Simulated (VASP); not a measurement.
# InSb with r2SCAN + rVV10: from relaxation to properties, part 2 of 4

What structure does InSb take at this level, and what are its properties? Left out of this account: 1 further run (core levels: core levels are not valid at this level). The start is a cell from a database of measured crystal structures.

VASP 6.6.1; r2SCAN with rVV10; plane waves and PAW (In_d, Sb).

So far, gap on the k-mesh (eV): step 2 (relaxing cell and atoms (r2SCAN + rVV10)) 0.102. The relaxed cell has a = 6.523 Å (conventional setting).

### Step 3. Second relaxation

A relaxation keeps the plane waves of the cell it began with, so it is repeated from the new cell, on a basis made for it.

The input, INCAR:

```
SYSTEM = InSb
PREC = Accurate
ENCUT = 400
EDIFF = 1E-06
NELM = 100
ISMEAR = 0
SIGMA = 0.05
LREAL = .FALSE.
ALGO = Normal
METAGGA = R2SCAN
LUSE_VDW = .TRUE.
IVDW_NL = 2
BPARAM = 11.95
CPARAM = 0.0093
LASPH = .TRUE.
NBANDS = 15
LORBIT = 11
LWAVE = .FALSE.
LCHARG = .FALSE.
KPAR = 2
IBRION = 2
NSW = 60
ISIF = 3
EDIFFG = -0.01
```

The input, POSCAR:

```
InSb
1.0
    0.0000000000      3.2616514896      3.2616514896
    3.2616514896      0.0000000000      3.2616514896
    3.2616514896      3.2616514896      0.0000000000
In Sb
1 1
Direct
    0.0000000000      0.0000000000      0.0000000000
    0.2500000000      0.2500000000      0.2500000000
```

The input, KPOINTS:

```
Automatic mesh
0
Gamma
6 6 6
0 0 0
```

The projector-augmented-wave data sets are In_d and Sb (PBE family, release 64).

Run with:

```bash
> mpirun -np 2 vasp_std
```

Log:

```text
[banner, memory and clock lines left out]
running    2 mpi-ranks, on    1 nodes
 distrk:  each k-point on    1 cores,    2 groups
 distr:  one band on    1 cores,    1 groups

 POSCAR found type information on POSCAR InSb
 POSCAR found :  2 types and       2 ions
 [... a notice as in an earlier step ...]

 [... a notice as in an earlier step ...]

 LDA part: xc-table for (None), standard interpolation
 POSCAR, INCAR and KPOINTS ok, starting setup
 FFT: planning ... GRIDC
 FFT: planning ... GRID_SOFT
 FFT: planning ... GRID
 WAVECAR not read
 entering main loop
       N       E                     dE             d eps       ncg     rms          rms(c)
Total rVV10 correction in eV:      0.5756418    23.4983124
Total rVV10 correction in eV:      0.5756418    23.4983124
DAV:   1     0.650775922097E+02    0.65078E+02   -0.72017E+03   480   0.101E+03
DAV:   2    -0.445508130074E+02   -0.10963E+03   -0.10626E+03   557   0.274E+02
DAV:   3    -0.510510093751E+02   -0.65002E+01   -0.64870E+01   599   0.717E+01
DAV:   4    -0.512427737575E+02   -0.19176E+00   -0.19174E+00   649   0.145E+01
DAV:   5    -0.512517578815E+02   -0.89841E-02   -0.89841E-02   691   0.243E+00    0.531E+00
Total rVV10 correction in eV:      0.5788557    23.4983133
Total rVV10 correction in eV:      0.5788557    23.4983133
DAV:   6    -0.481526499061E+02    0.30991E+01   -0.13140E+00   585   0.220E+01    0.276E+00
Total rVV10 correction in eV:      0.5852380    23.4983133
Total rVV10 correction in eV:      0.5852380    23.4983133
DAV:   7    -0.481433126731E+02    0.93372E-02   -0.68981E-02   550   0.258E+00    0.166E+00
Total rVV10 correction in eV:      0.5928219    23.4983133
Total rVV10 correction in eV:      0.5928219    23.4983133
DAV:   8    -0.481494467527E+02   -0.61341E-02   -0.26105E-02   586   0.131E+00    0.518E-01
Total rVV10 correction in eV:      0.5940684    23.4983133
Total rVV10 correction in eV:      0.5940684    23.4983133
DAV:   9    -0.481492864840E+02    0.16027E-03   -0.21434E-03   671   0.595E-01    0.192E-01
Total rVV10 correction in eV:      0.5940128    23.4983133
Total rVV10 correction in eV:      0.5940128    23.4983133
DAV:  10    -0.481492415517E+02    0.44932E-04   -0.42788E-04   578   0.200E-01    0.629E-02
Total rVV10 correction in eV:      0.5940916    23.4983133
Total rVV10 correction in eV:      0.5940916    23.4983133
DAV:  11    -0.481492422770E+02   -0.72523E-06   -0.47001E-05   662   0.973E-02    0.553E-02
Total rVV10 correction in eV:      0.5942045    23.4983133
Total rVV10 correction in eV:      0.5942045    23.4983133
DAV:  12    -0.481492428087E+02   -0.53175E-06   -0.35135E-06   599   0.131E-02
Total rVV10 correction in eV:      0.5941489    23.4983133
Total rVV10 correction in eV:      0.5941489    23.4983133
Total rVV10 correction in eV:      0.5941718    23.4983133
Total rVV10 correction in eV:      0.5941718    23.4983133
   1 F= -.48149243E+02 E0= -.48149164E+02  d E =-.481492E+02
 curvature:   0.00 expect dE= 0.000E+00 dE for cont linesearch  0.000E+00
 trial: gam= 0.00000 g(F)=  0.133E-45 g(S)=  0.743E-06 ort = 0.000E+00 (trialstep = 0.100E+01)
 search vector abs. value=  0.743E-06
 reached required accuracy - stopping structural energy minimisation
```

It took 40 s on 2 MPI ranks of AMD EPYC 7R43, shared host; peak memory 0.49 GiB.

From OUTCAR (step 3):

```text
  LATTYP: Found a face centered cubic cell.
 ALAT       =     6.5233029792

The static configuration has the point symmetry T_d .

 Found     16 irreducible k-points:

   ENCUT  =  400.0 eV  29.40 Ry    5.42 a.u.   7.52  7.52  7.52*2*pi/ulx,y,z

   NELECT =      18.0000    total number of electrons

 E-fermi :   4.7610

 k-point     1 :       0.0000    0.0000    0.0000
  band No.  band energies     occupation
    ...
      5     -10.2504      2.00000
      6      -6.2949      2.00000
      7       4.7001      1.91509
      8       4.7001      1.91503
      9       4.7001      1.91503
     10       4.8013      0.25484
     11       7.8986      0.00000
     12       7.8987      0.00000
     13       7.8987      0.00000
     14      10.7447      0.00000
    ...

 k-point     2 :       0.1667    0.0000    0.0000
  band No.  band energies     occupation
    ...
      5     -10.2506      2.00000
      6      -6.0385      2.00000
      7       2.2746      2.00000
      8       4.3635      2.00000
      9       4.3635      2.00000
     10       5.9119      0.00000
     11       8.3608      0.00000
     12       8.3609      0.00000
     13       8.6771      0.00000
     14      11.8786      0.00000
    ...

  Total        0.0032043      0.0032043      0.0032043      0.0000000     -0.0000000      0.0000000
  in kB        0.0739779      0.0739779      0.0739779      0.0000000     -0.0000000      0.0000000
  external PRESSURE =       0.0739779 kB  Pullay stress =       0.0000000 kB

  energy-cutoff  :      400.00
  volume of cell :       69.40
      direct lattice vectors                 reciprocal lattice vectors
     0.000000000  3.261651490  3.261651490    -0.153296574  0.153296574  0.153296574
     3.261651490  0.000000000  3.261651490     0.153296574 -0.153296574  0.153296574
     3.261651490  3.261651490  0.000000000     0.153296574  0.153296574 -0.153296574

 POSITION                                       TOTAL-FORCE (eV/Angst)
 -----------------------------------------------------------------------------------
      0.00000      0.00000      0.00000        -0.000000     -0.000000     -0.000000
      1.63083      1.63083      1.63083         0.000000      0.000000      0.000000
 -----------------------------------------------------------------------------------
    total drift:                                0.000008      0.000008      0.000008

  FREE ENERGIE OF THE ION-ELECTRON SYSTEM (eV)
  ---------------------------------------------------
  free  energy   TOTEN  =       -48.1492428087 eV

  energy  without entropy=      -48.1490856647  energy(sigma->0) =      -48.14916424

 total charge
# of ion       s       p       d       tot
------------------------------------------
    1        0.854   0.735   9.863  11.451
    2        1.107   1.349   0.020   2.476
--------------------------------------------------
tot          1.961   2.083   9.883  13.927

[... 5 parts as in an earlier step ...]

[... 6 further parts left out ...]
```

CONTCAR:

```
InSb
   1.00000000000000
     0.0000000000000000    3.2616514896000002    3.2616514896000002
     3.2616514896000002    0.0000000000000000    3.2616514896000002
     3.2616514896000002    3.2616514896000002    0.0000000000000000
  In              Sb
     1     1
Direct
     0.0000000000000000    0.0000000000000000    0.0000000000000000
     0.2500000000000000    0.2500000000000000    0.2500000000000000
```

Little changed from the start: no atom moved by 0.005 Å and no cell edge by 0.1 %.

This step gave:

```
Fermi energy                    : 4.761 eV
pressure                        : 0.007398 GPa
SCF cycles over all ionic steps : 12
gap on the k-mesh               : 0.1012 eV
least direct gap on the k-mesh  : 0.1012 eV
```

It ends with forces that vanish by symmetry and a pressure of 0.01 GPa. The volume moved by under 0.01 %: the run met its threshold at the first step.

### Step 4. Density, ELF and potential (r2SCAN + rVV10)

The relaxed cell gets a fresh self-consistent run, on a basis set for its own volume, to fix the density and to check the remaining stress.

Changes to INCAR since step 3:

```diff
@@ -18,7 +18,5 @@
 LWAVE = .FALSE.
-LCHARG = .FALSE.
-KPAR = 2
-IBRION = 2
-NSW = 60
-ISIF = 3
-EDIFFG = -0.01
+LCHARG = .TRUE.
+ISIF = 2
+LELF = .TRUE.
+LVHAR = .TRUE.
```

POSCAR is that of step 3.

KPOINTS is that of step 3.

Run with:

```bash
> mpirun -np 2 vasp_std
```

Log:

```text
[banner, memory and clock lines left out]
running    2 mpi-ranks, on    1 nodes
 distrk:  each k-point on    2 cores,    1 groups
 distr:  one band on    1 cores,    2 groups

 POSCAR found type information on POSCAR InSb
 POSCAR found :  2 types and       2 ions
 [... a notice as in an earlier step ...]

 [... a notice as in an earlier step ...]

 LDA part: xc-table for (None), standard interpolation
|                                                                             |
|           W    W    AA    RRRRR   N    N  II  N    N   GGGG   !!!           |
|           W    W   A  A   R    R  NN   N  II  NN   N  G    G  !!!           |
|           W    W  A    A  R    R  N N  N  II  N N  N  G       !!!           |
|           W WW W  AAAAAA  RRRRR   N  N N  II  N  N N  G  GGG   !            |
|           WW  WW  A    A  R   R   N   NN  II  N   NN  G    G                |
|           W    W  A    A  R    R  N    N  II  N    N   GGGG   !!!           |
|                                                                             |
|     The number of bands has been changed from the values supplied in        |
|     The orbitals not found in the WAVECAR file will be initialized with     |
|     random numbers, which is usually adequate. For correlated               |
|     calculations, however, you should redo the groundstate calculation.     |
|     I found NBANDS = 15. Now, NBANDS = 16.                                  |
|                                                                             |

 POSCAR, INCAR and KPOINTS ok, starting setup
 FFT: planning ... GRIDC
 FFT: planning ... GRID_SOFT
 FFT: planning ... GRID
 WAVECAR not read
 entering main loop
       N       E                     dE             d eps       ncg     rms          rms(c)
Total rVV10 correction in eV:      0.5756418    23.4983124
DAV:   1     0.644663651414E+02    0.64466E+02   -0.69385E+03   520   0.933E+02
DAV:   2    -0.445771255731E+02   -0.10904E+03   -0.10582E+03   584   0.260E+02
DAV:   3    -0.510447461451E+02   -0.64676E+01   -0.64551E+01   624   0.682E+01
DAV:   4    -0.512429734852E+02   -0.19823E+00   -0.19818E+00   728   0.139E+01
DAV:   5    -0.512519416945E+02   -0.89682E-02   -0.89681E-02   696   0.211E+00    0.533E+00
Total rVV10 correction in eV:      0.5788524    23.4983133
DAV:   6    -0.481527497167E+02    0.30992E+01   -0.12980E+00   672   0.207E+01    0.276E+00
Total rVV10 correction in eV:      0.5852213    23.4983133
DAV:   7    -0.481433490518E+02    0.94007E-02   -0.66644E-02   560   0.243E+00    0.165E+00
Total rVV10 correction in eV:      0.5928296    23.4983133
DAV:   8    -0.481494458376E+02   -0.60968E-02   -0.25804E-02   688   0.123E+00    0.511E-01
Total rVV10 correction in eV:      0.5940880    23.4983133
DAV:   9    -0.481492965572E+02    0.14928E-03   -0.21101E-03   704   0.558E-01    0.200E-01
Total rVV10 correction in eV:      0.5940095    23.4983133
DAV:  10    -0.481492406363E+02    0.55921E-04   -0.42747E-04   664   0.191E-01    0.619E-02
Total rVV10 correction in eV:      0.5940726    23.4983133
DAV:  11    -0.481492416668E+02   -0.10304E-05   -0.39438E-05   688   0.863E-02    0.515E-02
Total rVV10 correction in eV:      0.5941972    23.4983133
DAV:  12    -0.481492427455E+02   -0.10787E-05   -0.38574E-06   632   0.131E-02    0.146E-02
Total rVV10 correction in eV:      0.5941729    23.4983133
DAV:  13    -0.481492401260E+02    0.26195E-05   -0.27569E-06   688   0.270E-02    0.452E-03
Total rVV10 correction in eV:      0.5941687    23.4983133
DAV:  14    -0.481492401024E+02    0.23656E-07   -0.58939E-08   376   0.213E-03
Total rVV10 correction in eV:      0.5941759    23.4983133
Total rVV10 correction in eV:      0.5941730    23.4983133
   1 F= -.48149240E+02 E0= -.48149161E+02  d E =-.157664E-03
```

The job ended after 37 s (2 MPI ranks; peak memory 0.35 GiB; 73 s of CPU time).

From OUTCAR (step 4):

```text
The static configuration has the point symmetry T_d .

 Found     16 irreducible k-points:

   k-points           NKPTS =     16   k-points in BZ     NKDIM =     16   number of bands    NBANDS=     16

   NELECT =      18.0000    total number of electrons

 E-fermi :   4.7602

 k-point     1 :       0.0000    0.0000    0.0000
  band No.  band energies     occupation
    ...
      5     -10.2528      2.00000
      6      -6.2957      2.00000
      7       4.6994      1.91472
      8       4.6994      1.91466
      9       4.6994      1.91466
     10       4.8004      0.25595
     11       7.8981      0.00000
     12       7.8981      0.00000
     13       7.8981      0.00000
     14      10.7447      0.00000
    ...

 k-point     2 :       0.1667    0.0000    0.0000
  band No.  band energies     occupation
    ...
      5     -10.2531      2.00000
      6      -6.0393      2.00000
      7       2.2739      2.00000
      8       4.3628      2.00000
      9       4.3628      2.00000
     10       5.9111      0.00000
     11       8.3603      0.00000
     12       8.3603      0.00000
     13       8.6766      0.00000
     14      11.8786      0.00000
    ...

  Total        0.0359351      0.0359351      0.0359351      0.0000000      0.0000000      0.0000000
  in kB        0.8296350      0.8296350      0.8296350      0.0000000      0.0000000      0.0000000
  external PRESSURE =       0.8296350 kB  Pullay stress =       0.0000000 kB

  FREE ENERGIE OF THE ION-ELECTRON SYSTEM (eV)
  ---------------------------------------------------
  free  energy   TOTEN  =       -48.1492401024 eV

  energy  without entropy=      -48.1490824384  energy(sigma->0) =      -48.14916127

[... 9 parts as in an earlier step ...]

[... 5 further parts left out ...]
```

This step gave:

```yaml
scf_cycles: 14
bands: 16
fermi_energy: 4.760 eV
pressure: 0.08296 GPa
gap_on_the_k_mesh: 0.1010 eV
least_direct_gap_on_the_k_mesh: 0.1010 eV
```

Valence electrons inside each PAW sphere by angular momentum. Sphere charges, by row:

| atom | s (e) | p (e) | d (e) | tot (e) |
| --- | --- | --- | --- | --- |
| In1 | 0.854 | 0.735 | 9.863 | 11.45 |
| Sb2 | 1.107 | 1.349 | 0.02 | 2.476 |

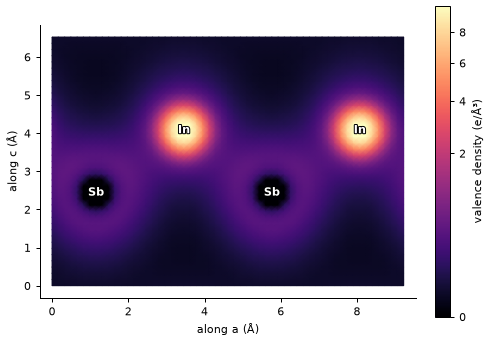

Valence density in the ac plane of a cell with a along [110], b along [-110] and c along [001] of the cube at fractional y = 0.000, with atoms of In and Sb within 0.2 Å of it. It is the smooth field of the valence electrons, not physical close to the nuclei. The map starts off the cell's origin, so that atoms lie inside it. The colour scale is stretched toward low values.

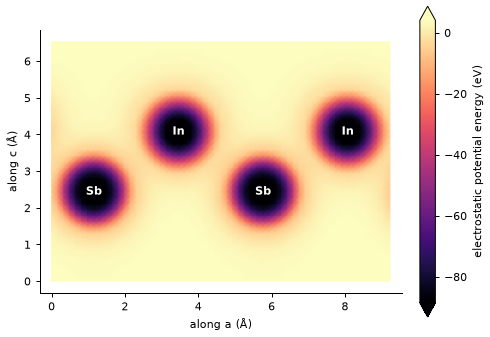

Electrostatic potential energy in the ac plane of a cell with a along [110], b along [-110] and c along [001] of the cube at fractional y = 0.000, with atoms of In and Sb within 0.2 Å of it. With pseudopotentials it is smooth inside the atoms' cores, unlike the true potential. The map starts off the cell's origin, so that atoms lie inside it.

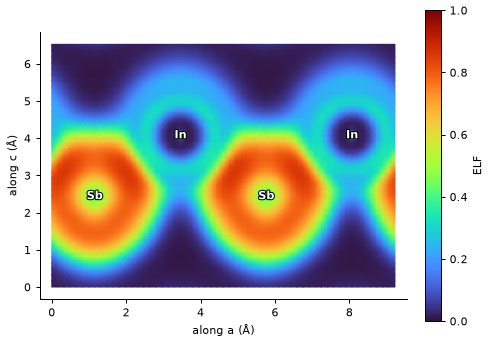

ELF in the ac plane of a cell with a along [110], b along [-110] and c along [001] of the cube at fractional y = 0.000, with atoms of In and Sb within 0.2 Å of it. It is the smooth field of the valence electrons, not physical close to the nuclei. The map starts off the cell's origin, so that atoms lie inside it.

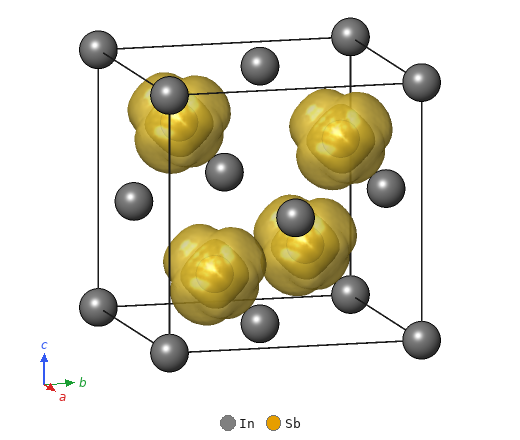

Surface of ELF = 0.78.

In this run the pressure is 0.08 GPa, small enough to go on.

(Part 2 of 4 ends here.)

[Lines on the potential files, build, host, timing and source positions are cut from VASP's logs without a mark.]

[Logs are printed without paths, hosts, clocks, repeated set-up lines and the standing remarks that a program may print on its own settings, such as how far it seeks lower states.]

[Hosts, paths, dates, database ids (printed as entryN), source tags and the programs' standing remarks are cut or masked in the printed files.]

[A measured line is paired with the nearest computed mode of its activity, which favours agreement.]

[In band tables of VASP the shares of atoms and orbitals are scaled to a sum of 1 inside the atoms' spheres.]
